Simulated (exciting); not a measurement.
# The Ag L₃ edge of Ag₃SI, electron and core hole interacting

Ag₃SI in the cubic space group Pm3̄m, with a = 4.890 Å. The absorbing Ag atom has two S at 2.44 Å as nearest neighbours. The Ag L₃ edge comes from the Bethe–Salpeter equation on LDA bands in exciting, an all-electron program, with 40 empty bands on 3 × 3 × 3 k-points and a Lorentzian half width of 1.2 eV. One curve leaves out the interaction between the excited electron and the core hole.

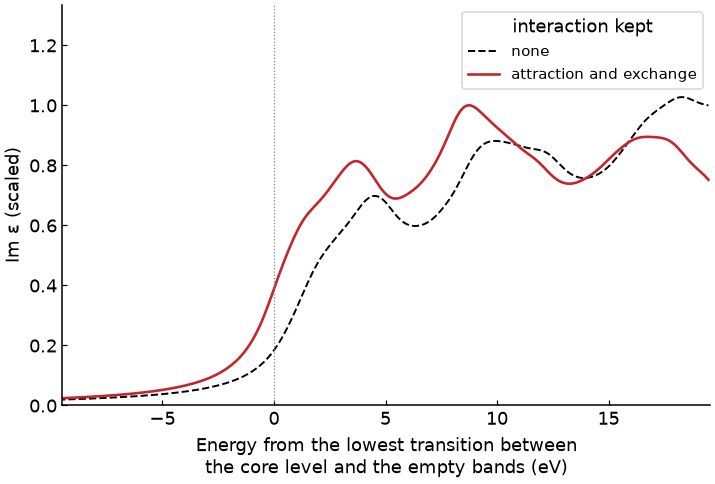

In the range drawn the curve without any interaction is highest at 18.3 eV, the one with the full interaction at 8.7 eV. Of the absorption drawn, the part below 3 eV rises from 11 to 16 %: the attraction between the electron and the hole moves weight down. The first bright line lies 0.2 eV above the plot's zero. On 27 k-points such energies aren't converged. With 27 k-points the small features at higher energy aren't all real. Absolute edge energies aren't given, since Kohn–Sham levels miss them by far.

Unless a measurement is named, the values are calculated.

Wall times in the study that this comes from, which may hold more runs than are used here (exciting, LDA, LAPW, Ag3SI, 5 atoms, k-mesh 3×3×3), on shared hosts:

| run | empty bands | hardware | runs | wall time |
| --- | --- | --- | --- | --- |
| SCF | – | 4 MPI ranks of Intel Xeon at 2.70GHz | 2 | 46 s each |
| core-level BSE | 40 | 4 MPI ranks of Intel Xeon at 2.70GHz | 1 | 16 min |
| independent-particle core spectrum, from stored matrix elements | 40 | 4 threads of Intel Xeon at 2.70GHz | 1 | 3 s |

Each time is that of one step. Some steps read the files of earlier runs, which need not all be listed here.
